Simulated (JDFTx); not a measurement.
**KBr: density, localisation and related maps**

The calculation's input:

```
lattice \
    0.0000000000     6.3181595196     6.3181595196 \
    6.3181595196     0.0000000000     6.3181595196 \
    6.3181595196     6.3181595196     0.0000000000
coords-type Lattice
ion Br     0.5000000000     0.5000000000     0.5000000000 1
ion K      0.0000000000     0.0000000000     0.0000000000 1

ion-species pseudo/Br.upf
ion-species pseudo/K.upf
elec-cutoff 37 296
elec-ex-corr gga-PBEsol
kpoint-folding 7 7 7
elec-smearing Fermi 0.0018374661
elec-n-bands 14
electronic-SCF nIterations 100 energyDiffThreshold 1e-09
electronic-minimize nIterations 30 energyDiffThreshold 1e-7
forces-output-coords Cartesian

dump-name run.$VAR
dump End Ecomponents EigStats BandEigs Kpoints Forces Stress ElecDensity Dtot KEdensity
```

Run with:

```sh
jdftx -c 1 -i KBr.in -o KBr.out
```

Below, planes, directions and counts refer to the conventional cell (a = 6.69 Å, b = 6.69 Å, c = 6.69 Å, α = 90.00°, β = 90.00°, γ = 90.00°).

Space group Fm-3m.

Theory: Kohn-Sham DFT of a periodic cell, PBEsol, PseudoDojo-SR-PBEsol-0.4.1-standard (JDFTx).

In a pseudopotential calculation such maps are meaningful between the atoms, not at the nuclei.

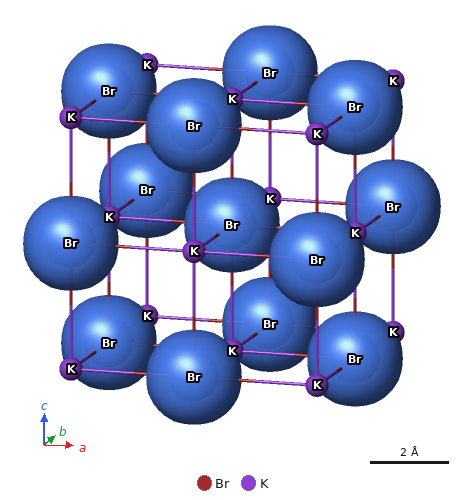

Figure 1. Isosurface of the electron localisation function at 0.8 (blue), seen slightly off an axis. Only the valence region is drawn (cores and ρ < 0.01 e/Å³ removed). Sticks mark near contacts.

Describe the localisation domains.

The ELF exceeds this value in four regions wrapped around Br (the valence shell of each), counted in one cell of 8 atoms. Any copies at cell faces, edges or corners count once. Profiles from the grid: K–Br (3.34 Å): the ELF is about 0.10 at the midpoint (a largely ionic contact).

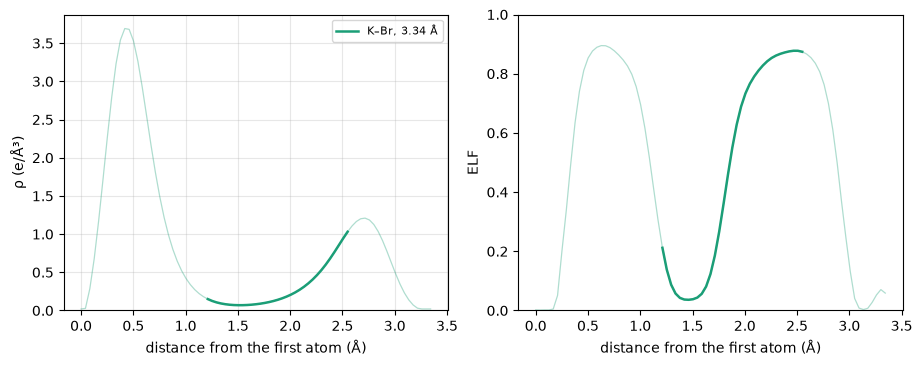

Figure 2. Valence electron density and ELF along straight lines between neighbouring atoms. Thin, pale parts lie inside the atomic spheres.

What can be read from the curves?

K–Br (3.34 Å): ρ is about 0.08 e/Å³ halfway, with its minimum of 0.07 e/Å³ about 1.5 Å from K; the ELF is about 0.10 at the midpoint: a closed-shell, largely ionic contact.

Does the calculation make it a metal, or give it a gap?

It is gapped, with a Kohn–Sham gap of 4.2 eV on the k-point mesh (the band edges may lie off the mesh, which would make the gap smaller).

Timing: a run of the PBEsol equation of state behind this (2 atoms in its input) took 2.4 min (wall time) on one thread of Intel Xeon Platinum 8259CL (Skylake/Cascade Lake). The host was shared with other jobs, which can slow a run.
